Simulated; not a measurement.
# H3O+ (singlet): the correlation ladder at distance O1–H4 = 3.298 Å, 6-31G

Aim: climb from Hartree-Fock through coupled cluster and multireference methods for H3O+ (singlet) at one geometry and basis, and see what each rung misses.

The runs use an electronic-structure code, Gaussian basis; 6-31G, core rule «outside noble gas», up to 1 orbitals frozen.

The runs, in order: UHF; CCSD(T) on RHF; CCSD(T) on UHF; BCCD(T) on RHF; CISD; CCSDT(Q) on RHF; CCSDT(Q) on UHF; CISDTQ; CCSDTQ on RHF; CCSDTQ on UHF; CASSCF and MRCISD+Q, 2 electrons in 2 orbitals; CASSCF and NEVPT2, 2 electrons in 2 orbitals; CASSCF and MRCISD+Q, 8 electrons in 7 orbitals; CASSCF and NEVPT2, 8 electrons in 7 orbitals; Full CI.

22 further runs of the same task are left out: 2 for a known fault of the program, 11 that didn't finish, 9 set aside as unsound or not needed.

## (1) The geometry

The geometry derives from a PBE0/def2-TZVP stationary point (not a proven minimum). One bond is set to the value named and the two fragments are kept rigid.

4 atoms, charge 1, spin multiplicity 1.

Atoms are counted from 1 here; the program's logs count them from 0.

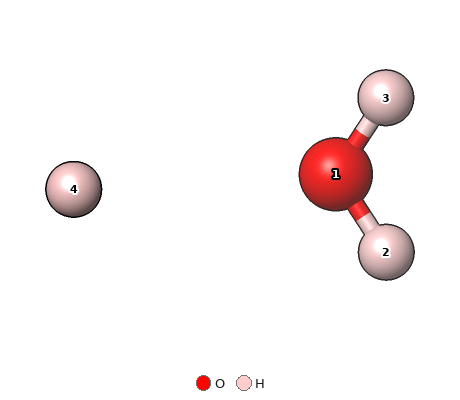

The structure; oxygen red, hydrogen pink; atoms are numbered from 1 in the order of the file.

In the tables R marks a restricted determinant and U an unrestricted one; 'pair' is the active space of 2 electrons in 2 orbitals; 'valence' is the active space of 8 electrons in 7 orbitals; energies count from the table's Hartree-Fock row.

## (2) UHF

The input, in.yaml:

```yaml
crystal:
  periodic: [false, false, false]
  atoms:
    - {symbol: O, position_ang: [0.057974, 0.103163, -0.075104]}
    - {symbol: H, position_ang: [0.998848, 0.117436, 0.192124]}
    - {symbol: H, position_ang: [-0.425728, 0.912688, 0.184819]}
    - {symbol: H, position_ang: [-1.493369, -2.667661, 0.815218]}
basis:
  gaussian: {orbitals: 6-31G}
total_charge: 1
magnetization: {spin_polarized: true, initial_magnetization: 0}
hamiltonian: {xc: hf}
output: {orbitals: {seedname: orbitals}}
```

Run with:

```bash
$ dft run in.yaml --threads 1 --pin off --events-out ev --progress --plain --max-ram 2393MiB
```

Log:

```text
Functional definition: HF
  name "HF"
  cite "Fock, Z. Phys. 61, 126 (1930) doi:10.1007/BF01340294"
  parent pbe
  exchange = exact_x
  correlation = 0
172 factors; integrals over basis functions are off by at most 2.9e-4 eV
mean field evaluation 1: about -2059.9465 eV, gradient 4.9e1 eV
mean field evaluation 2: about -2059.9519 eV, gradient 4.9e1 eV
mean field evaluation 4: about -2066.9404 eV, gradient 1.9e1 eV
mean field evaluation 8: about -2068.2871 eV, gradient 2.7e-1 eV
mean field evaluation 16: about -2068.9688 eV, gradient 3.9e0 eV
mean field evaluation 32: about -2070.3894 eV, gradient 2.4e-1 eV
mean field -2070.38877899 eV, -76.0853842679 hartree, gradient 2.1e-5 eV, S^2 1.003550; 3 other end points of the search recorded, 0 dependent functions left out
reference -2070.38877899 eV, -76.0853842679 hartree; 5, 5 occupied and 10, 10 virtual orbitals, 172 factors
Total energy: -2070.38877899 eV, -76.0853842679 hartree
```

It took 0.09 s on 1 thread of Arm Neoverse V1, shared host.

From the report: ⟨S²⟩ of the determinant 1.004 (pure singlet: 0.00). The determinant is far from a pure spin state, so its energy mixes those of several spin states (harmless only where they are near-degenerate, as at dissociation).

The unrestricted solution breaks the spin symmetry, so the restricted determinant is unstable here.

## (3) CCSD(T) on RHF

in.yaml, as its differences from that of step 2:

```diff
@@ -10,4 +10,3 @@
 total_charge: 1
-magnetization: {spin_polarized: true, initial_magnetization: 0}
-hamiltonian: {xc: hf}
-output: {orbitals: {seedname: orbitals}}
+magnetization: {spin_polarized: false}
+correlation: {method: ccsd_t, electrons: outside_noble_gas}
```

Launched as before.

Log, shortened:

```text
Functional definition: HF
  name "HF"
  cite "Fock, Z. Phys. 61, 126 (1930) doi:10.1007/BF01340294"
  parent pbe
[...]
172 factors; integrals over basis functions are off by at most 2.9e-4 eV
[...]
mean field -2068.29588244 eV, -76.0084717383 hartree, gradient 3.0e-6 eV, S^2 0.000000; 0 other end points of the search recorded, 0 dependent functions left out; unrestricted orbitals would lower it
[...]
unrestricted determinant -2070.38877899 eV, -76.0853842678 hartree, S^2 1.0035
1 core orbitals not correlated: weight in the atoms' cores, before any rotation towards them, 1.000 or more for the frozen orbitals, at most 0.000 for the correlated occupied ones
reference -2068.29588244 eV, -76.0084717383 hartree; 4, 4 occupied and 10, 10 virtual orbitals, 172 factors
second order -3.69141364 eV of doubles, -0.00000000 eV of singles
cycle   1  -3.57297584 eV  change    1.2e-1 eV  update   2.2e-1
[...]
cycle  36  -3.71047416 eV  change    1.3e-7 eV  update   1.3e-6
perturbative correction -0.15954588 eV, -0.0058632029 hartree
WARN: the results are in doubt because among natural orbitals full CI differs from the method by -0.602 eV
Total energy: -2072.16590247 eV, -76.1506923514 hartree
In doubt: among natural orbitals full CI differs from the method by -0.602 eV
```

Run time: 0.27 s. Hardware: 1 thread of Arm Neoverse V1, shared host.

From the report: correlation -3.8700 eV; T1 0.175; largest double amplitude 0.19. Mind the lines of doubt at the end of the log.

## (4) CCSD(T) on UHF

in.yaml, as its differences from that of step 3:

```diff
@@ -10,3 +10,3 @@
 total_charge: 1
-magnetization: {spin_polarized: false}
+magnetization: {spin_polarized: true, initial_magnetization: 0}
 correlation: {method: ccsd_t, electrons: outside_noble_gas}
```

The command is unchanged.

Log, shortened:

```text
Functional definition: HF
  name "HF"
  cite "Fock, Z. Phys. 61, 126 (1930) doi:10.1007/BF01340294"
  parent pbe
[...]
172 factors; integrals over basis functions are off by at most 2.9e-4 eV
[...]
mean field -2070.38877899 eV, -76.0853842679 hartree, gradient 8.1e-6 eV, S^2 1.003550; 11 other end points of the search recorded, 0 dependent functions left out
determinant -2070.38877899 eV, -76.0853842679 hartree, with singles and doubles -2073.18581690 eV, -76.1881735153 hartree
determinant -2068.79279141 eV, -76.0267328063 hartree, with singles and doubles -2071.51012974 eV, -76.1265931480 hartree
determinant -2068.29588244 eV, -76.0084717383 hartree, with singles and doubles -2071.91288687 eV, -76.1413941996 hartree
determinant -2068.14458976 eV, -76.0029118348 hartree, with singles and doubles -2071.91705234 eV, -76.1415472778 hartree
1 core orbitals not correlated: weight in the atoms' cores, before any rotation towards them, 1.000 or more for the frozen orbitals, at most 0.000 for the correlated occupied ones
reference -2070.38877899 eV, -76.0853842679 hartree; 4, 4 occupied and 10, 10 virtual orbitals, 172 factors
second order -2.46966475 eV of doubles, -0.00000000 eV of singles
cycle   1  -2.79711035 eV  change   -7.2e-5 eV  update   3.9e-3
[...]
cycle  18  -2.80017731 eV  change   -8.7e-7 eV  update   8.2e-6
perturbative correction -0.01848614 eV, -0.0006793530 hartree
Total energy: -2073.20744243 eV, -76.1889682390 hartree
```

Wall time 0.51 s (1 thread of Arm Neoverse V1, shared host).

From the report: ⟨S²⟩ of the determinant 1.004 (pure singlet: 0.00); correlation -2.8187 eV; T1 0.023; largest double amplitude 0.04. The determinant is far from a pure spin state, so its energy mixes those of several spin states (harmless only where they are near-degenerate, as at dissociation).

## (5) BCCD(T) on RHF

in.yaml, as its differences from that of step 4:

```diff
@@ -10,3 +10,3 @@
 total_charge: 1
-magnetization: {spin_polarized: true, initial_magnetization: 0}
-correlation: {method: ccsd_t, electrons: outside_noble_gas}
+magnetization: {spin_polarized: false}
+correlation: {method: bccd_t, electrons: outside_noble_gas}
```

The command is unchanged.

Log, shortened:

```text
Functional definition: HF
  name "HF"
  cite "Fock, Z. Phys. 61, 126 (1930) doi:10.1007/BF01340294"
  parent pbe
[...]
172 factors; integrals over basis functions are off by at most 2.9e-4 eV
[...]
mean field -2068.29588244 eV, -76.0084717383 hartree, gradient 3.0e-6 eV, S^2 0.000000; 0 other end points of the search recorded, 0 dependent functions left out; unrestricted orbitals would lower it
[...]
unrestricted determinant -2070.38877899 eV, -76.0853842678 hartree, S^2 1.0035
1 core orbitals not correlated: weight in the atoms' cores, before any rotation towards them, 1.000 or more for the frozen orbitals, at most 0.000 for the correlated occupied ones
reference -2068.29588244 eV, -76.0084717383 hartree; 4, 4 occupied and 10, 10 virtual orbitals, 172 factors
second order -3.69141364 eV of doubles, -0.00000000 eV of singles
cycle   1  -3.43936921 eV  change    2.5e-1 eV  update   2.2e-1
[...]
cycle  40  -4.62825817 eV  change    3.3e-7 eV  update   5.2e-6
perturbative correction -0.39474718 eV, -0.0145066913 hartree
WARN: these amplitudes may be one of several solutions (largest doubles amplitude 0.65, level shift 0.00 eV)
Total energy: -2073.31888779 eV, -76.1930637802 hartree
```

Wall time 0.36 s (1 thread of Arm Neoverse V1, shared host).

From the report: correlation -5.0230 eV; largest double amplitude 0.65. The report flags that the cluster equations may have other roots.

## (6) CISD

in.yaml, as its differences from that of step 5:

```diff
@@ -10,3 +10,2 @@
 total_charge: 1
-magnetization: {spin_polarized: false}
-correlation: {method: bccd_t, electrons: outside_noble_gas}
+correlation: {active_space: {ras: {orbitals: [4, 0, 10], electrons: 8, max_holes: 2, max_particles: 2}, fixed_orbitals: true}}
```

Same command.

Log:

```text
Functional definition: HF
  name "HF"
  cite "Fock, Z. Phys. 61, 126 (1930) doi:10.1007/BF01340294"
  parent pbe
  exchange = exact_x
  correlation = 0
172 factors; integrals over basis functions are off by at most 2.9e-4 eV
mean field evaluation 1: about -2059.9465 eV, gradient 6.9e1 eV
mean field evaluation 2: about -2059.9519 eV, gradient 6.9e1 eV
mean field evaluation 4: about -2066.9404 eV, gradient 2.7e1 eV
mean field evaluation 8: about -2068.2871 eV, gradient 3.8e-1 eV
mean field evaluation 16: about -2068.2959 eV, gradient 2.9e-6 eV
mean field -2068.29588244 eV, -76.0084717383 hartree, gradient 3.0e-6 eV, S^2 0.000000; 0 other end points of the search recorded, 0 dependent functions left out
reference -2068.29588244 eV, -76.0084717383 hartree; 5, 5 occupied and 10, 10 virtual orbitals, 172 factors
state -2072.07253514 eV, -76.1472611653 hartree
Total energy: -2072.07253514 eV, -76.1472611653 hartree
```

It took 0.18 s on 1 thread of Arm Neoverse V1, shared host.

From the report: 1,151 determinants.

## (7) CCSDT(Q) on RHF

in.yaml, as its differences from that of step 6:

```diff
@@ -10,2 +10,3 @@
 total_charge: 1
-correlation: {active_space: {ras: {orbitals: [4, 0, 10], electrons: 8, max_holes: 2, max_particles: 2}, fixed_orbitals: true}}
+magnetization: {spin_polarized: false}
+correlation: {method: ccsdt_q, electrons: outside_noble_gas}
```

The command is unchanged.

Log, shortened:

```text
Functional definition: HF
  name "HF"
  cite "Fock, Z. Phys. 61, 126 (1930) doi:10.1007/BF01340294"
  parent pbe
[...]
266 factors; integrals over basis functions are off by at most 1.1e-7 eV
[...]
mean field -2068.29586724 eV, -76.0084711797 hartree, gradient 3.0e-6 eV, S^2 0.000000; 0 other end points of the search recorded, 0 dependent functions left out; unrestricted orbitals would lower it
[...]
unrestricted determinant -2070.38875362 eV, -76.0853833357 hartree, S^2 1.0035
1 core orbitals not correlated: weight in the atoms' cores, before any rotation towards them, 1.000 or more for the frozen orbitals, at most 0.000 for the correlated occupied ones
reference -2068.29586724 eV, -76.0084711797 hartree; 4, 4 occupied and 10, 10 virtual orbitals, 266 factors
second order -3.69149996 eV of doubles, -0.00000000 eV of singles
cycle   1  -3.57303649 eV  change    1.2e-1 eV  update   2.2e-1
[...]
cycle  38  -3.70054029 eV  change    5.7e-8 eV  update   4.9e-7
perturbative correction -0.01591524 eV, -0.0005848743 hartree
WARN: the results are in doubt because among natural orbitals full CI differs from the method by -0.964 eV
Total energy: -2072.01232277 eV, -76.1450484014 hartree
In doubt: among natural orbitals full CI differs from the method by -0.964 eV
```

Run time: 0.63 s. Hardware: 1 thread of Arm Neoverse V1, shared host.

From the report: correlation -3.7165 eV; T1 0.143; largest double amplitude 0.13. Mind the lines of doubt at the end of the log.

## (8) CCSDT(Q) on UHF

in.yaml, as its differences from that of step 7:

```diff
@@ -10,3 +10,3 @@
 total_charge: 1
-magnetization: {spin_polarized: false}
+magnetization: {spin_polarized: true, initial_magnetization: 0}
 correlation: {method: ccsdt_q, electrons: outside_noble_gas}
```

Launched as before.

Log, shortened:

```text
Functional definition: HF
  name "HF"
  cite "Fock, Z. Phys. 61, 126 (1930) doi:10.1007/BF01340294"
  parent pbe
[...]
266 factors; integrals over basis functions are off by at most 1.1e-7 eV
[...]
mean field -2070.38875362 eV, -76.0853833358 hartree, gradient 8.1e-6 eV, S^2 1.003550; 11 other end points of the search recorded, 0 dependent functions left out
determinant -2070.38875362 eV, -76.0853833358 hartree, with singles and doubles -2073.18583147 eV, -76.1881740508 hartree
determinant -2068.79277785 eV, -76.0267323079 hartree, with singles and doubles -2071.51015955 eV, -76.1265942436 hartree
determinant -2068.29586724 eV, -76.0084711797 hartree, with singles and doubles -2071.91292601 eV, -76.1413956379 hartree
determinant -2068.14457298 eV, -76.0029112181 hartree, with singles and doubles -2071.91708558 eV, -76.1415484992 hartree
1 core orbitals not correlated: weight in the atoms' cores, before any rotation towards them, 1.000 or more for the frozen orbitals, at most 0.000 for the correlated occupied ones
reference -2070.38875362 eV, -76.0853833358 hartree; 4, 4 occupied and 10, 10 virtual orbitals, 266 factors
second order -2.46973729 eV of doubles, -0.00000000 eV of singles
cycle   1  -2.67099856 eV  change   -2.0e-1 eV  update   3.6e-2
[...]
cycle  39  -2.83269877 eV  change    9.4e-7 eV  update   4.1e-7
perturbative correction -0.00888967 eV, -0.0003266894 hartree
WARN: these amplitudes may be one of several solutions (largest doubles amplitude 0.58, level shift 0.00 eV)
Total energy: -2073.23034207 eV, -76.1898097850 hartree
```

It took 2.8 s on 1 thread of Arm Neoverse V1, shared host.

From the report: ⟨S²⟩ of the determinant 1.004 (pure singlet: 0.00); correlation -2.8416 eV; T1 0.038; largest double amplitude 0.58. The determinant is far from a pure spin state, so its energy mixes those of several spin states (harmless only where they are near-degenerate, as at dissociation). The report flags that the cluster equations may have other roots.

## (9) CISDTQ

in.yaml, as its differences from that of step 8:

```diff
@@ -10,3 +10,2 @@
 total_charge: 1
-magnetization: {spin_polarized: true, initial_magnetization: 0}
-correlation: {method: ccsdt_q, electrons: outside_noble_gas}
+correlation: {active_space: {ras: {orbitals: [4, 0, 10], electrons: 8, max_holes: 4, max_particles: 4}, fixed_orbitals: true}}
```

Same command.

Log:

```text
Functional definition: HF
  name "HF"
  cite "Fock, Z. Phys. 61, 126 (1930) doi:10.1007/BF01340294"
  parent pbe
  exchange = exact_x
  correlation = 0
172 factors; integrals over basis functions are off by at most 2.9e-4 eV
mean field evaluation 1: about -2059.9465 eV, gradient 6.9e1 eV
mean field evaluation 2: about -2059.9519 eV, gradient 6.9e1 eV
mean field evaluation 4: about -2066.9404 eV, gradient 2.7e1 eV
mean field evaluation 8: about -2068.2871 eV, gradient 3.8e-1 eV
mean field evaluation 16: about -2068.2959 eV, gradient 2.9e-6 eV
mean field -2068.29588244 eV, -76.0084717383 hartree, gradient 3.0e-6 eV, S^2 0.000000; 0 other end points of the search recorded, 0 dependent functions left out
reference -2068.29588244 eV, -76.0084717383 hartree; 5, 5 occupied and 10, 10 virtual orbitals, 172 factors
state -2073.18607189 eV, -76.1881828861 hartree
Total energy: -2073.18607189 eV, -76.1881828861 hartree
```

Run time: 0.51 s. Hardware: 1 thread of Arm Neoverse V1, shared host.

From the report: 68,449 determinants.

## (10) CCSDTQ on RHF

in.yaml, as its differences from that of step 9:

```diff
@@ -10,2 +10,3 @@
 total_charge: 1
-correlation: {active_space: {ras: {orbitals: [4, 0, 10], electrons: 8, max_holes: 4, max_particles: 4}, fixed_orbitals: true}}
+magnetization: {spin_polarized: false}
+correlation: {method: ccsdtq, electrons: outside_noble_gas}
```

The command is unchanged.

Log, shortened:

```text
Functional definition: HF
  name "HF"
  cite "Fock, Z. Phys. 61, 126 (1930) doi:10.1007/BF01340294"
  parent pbe
[...]
266 factors; integrals over basis functions are off by at most 1.1e-7 eV
[...]
mean field -2068.29586724 eV, -76.0084711797 hartree, gradient 3.0e-6 eV, S^2 0.000000; 0 other end points of the search recorded, 0 dependent functions left out; unrestricted orbitals would lower it
[...]
unrestricted determinant -2070.38875362 eV, -76.0853833357 hartree, S^2 1.0035
1 core orbitals not correlated: weight in the atoms' cores, before any rotation towards them, 1.000 or more for the frozen orbitals, at most 0.000 for the correlated occupied ones
reference -2068.29586724 eV, -76.0084711797 hartree; 4, 4 occupied and 10, 10 virtual orbitals, 266 factors
second order -3.69149996 eV of doubles, -0.00000000 eV of singles
cycle   1  -3.57303629 eV  change    1.2e-1 eV  update   2.2e-1
[...]
cycle  39  -3.70970168 eV  change    1.3e-7 eV  update   2.4e-7
WARN: the results are in doubt because among natural orbitals full CI differs from the method by -0.960 eV
Total energy: -2072.00556892 eV, -76.1448002019 hartree
In doubt: among natural orbitals full CI differs from the method by -0.960 eV
```

Run time: 3.8 s. Hardware: 1 thread of Arm Neoverse V1, shared host.

From the report: correlation -3.7097 eV; T1 0.142; largest double amplitude 0.12. The program marks this result as in doubt; its last lines say why.

## (11) CCSDTQ on UHF

in.yaml, as its differences from that of step 10:

```diff
@@ -10,3 +10,3 @@
 total_charge: 1
-magnetization: {spin_polarized: false}
+magnetization: {spin_polarized: true, initial_magnetization: 0}
 correlation: {method: ccsdtq, electrons: outside_noble_gas}
```

Same command.

Log, shortened:

```text
Functional definition: HF
  name "HF"
  cite "Fock, Z. Phys. 61, 126 (1930) doi:10.1007/BF01340294"
  parent pbe
[...]
266 factors; integrals over basis functions are off by at most 1.1e-7 eV
[...]
mean field -2070.38875362 eV, -76.0853833358 hartree, gradient 8.1e-6 eV, S^2 1.003550; 11 other end points of the search recorded, 0 dependent functions left out
determinant -2070.38875362 eV, -76.0853833358 hartree, with singles and doubles -2073.18583147 eV, -76.1881740508 hartree
determinant -2068.79277785 eV, -76.0267323079 hartree, with singles and doubles -2071.51015955 eV, -76.1265942436 hartree
determinant -2068.29586724 eV, -76.0084711797 hartree, with singles and doubles -2071.91292601 eV, -76.1413956379 hartree
determinant -2068.14457298 eV, -76.0029112181 hartree, with singles and doubles -2071.91708558 eV, -76.1415484992 hartree
1 core orbitals not correlated: weight in the atoms' cores, before any rotation towards them, 1.000 or more for the frozen orbitals, at most 0.000 for the correlated occupied ones
reference -2070.38875362 eV, -76.0853833358 hartree; 4, 4 occupied and 10, 10 virtual orbitals, 266 factors
second order -2.46973729 eV of doubles, -0.00000000 eV of singles
cycle   1  -2.67099856 eV  change   -2.0e-1 eV  update   3.6e-2
[...]
cycle  46  -2.84233611 eV  change   -3.0e-8 eV  update   3.1e-7
WARN: these amplitudes may be one of several solutions (largest doubles amplitude 0.83, level shift 0.00 eV)
Total energy: -2073.23108973 eV, -76.1898372610 hartree
```

It took 25 s on 1 thread of Arm Neoverse V1, shared host.

From the report: ⟨S²⟩ of the determinant 1.004 (pure singlet: 0.00); correlation -2.8423 eV; T1 0.047; largest double amplitude 0.83. The determinant is far from a pure spin state, so its energy mixes those of several spin states (harmless only where they are near-degenerate, as at dissociation). The report flags that the cluster equations may have other roots.

## (12) CASSCF and MRCISD+Q, 2 electrons in 2 orbitals

in.yaml, as its differences from that of step 11:

```diff
@@ -10,3 +10,2 @@
 total_charge: 1
-magnetization: {spin_polarized: true, initial_magnetization: 0}
-correlation: {method: ccsdtq, electrons: outside_noble_gas}
+correlation: {method: fic_mrcisd_q, electrons: outside_noble_gas, active_space: {window: {electrons: 2, orbitals: 2}}}
```

Launched as before.

Log, shortened:

```text
Functional definition: HF
  name "HF"
  cite "Fock, Z. Phys. 61, 126 (1930) doi:10.1007/BF01340294"
  parent pbe
[...]
172 factors; integrals over basis functions are off by at most 2.9e-4 eV
[...]
mean field -2068.29588244 eV, -76.0084717383 hartree, gradient 3.0e-6 eV, S^2 0.000000; 0 other end points of the search recorded, 0 dependent functions left out; unrestricted orbitals would lower it
reference -2068.29588244 eV, -76.0084717383 hartree; 5, 5 occupied and 10, 10 virtual orbitals, 172 factors
state -2070.33876193 eV, -76.0835461750 hartree
contracted CI cycle   1: correlation 0.00000000 eV, 0.0000000000 hartree, residual 1.60e1 eV
contracted CI cycle   2: correlation -2.68697601 eV, -0.0987445470 hartree, residual 2.28e0 eV
contracted CI cycle   3: correlation -2.77206234 eV, -0.1018714119 hartree, residual 5.25e-1 eV
[...]
contracted CI cycle  12: correlation -3.28745589 eV, -0.1208117755 hartree, residual 6.14e-2 eV
contracted CI cycle  13: correlation -3.28751764 eV, -0.1208140448 hartree, residual 3.85e-2 eV
contracted CI cycle  14: correlation -3.28754154 eV, -0.1208149231 hartree, residual 1.85e-2 eV
contracted CI cycle  15: correlation -3.28754692 eV, -0.1208151210 hartree, residual 8.93e-3 eV
contracted CI cycle  16: correlation -3.28754827 eV, -0.1208151705 hartree, residual 4.13e-3 eV
contracted CI cycle  17: correlation -3.28754855 eV, -0.1208151808 hartree, residual 1.88e-3 eV
contracted CI cycle  18: correlation -3.28754862 eV, -0.1208151833 hartree, residual 9.73e-4 eV
state -2068.89173509 eV, -76.0303689192 hartree; corrected -2073.06341821 eV, -76.1836754465 hartree
state -2070.33876193 eV, -76.0835461750 hartree; corrected -2073.21331123 eV, -76.1891839132 hartree
the orbitals are reached from a further start. From the first start the search ends at -2068.89173406 eV, -76.0303688816 hartree
Total energy: -2073.21331123 eV, -76.1891839132 hartree
```

Run time: 0.36 s. Hardware: 1 thread of Arm Neoverse V1, shared host.

From the report: 4 determinants; active occupations 1.11, 0.89.

[end of part 1 of 2]
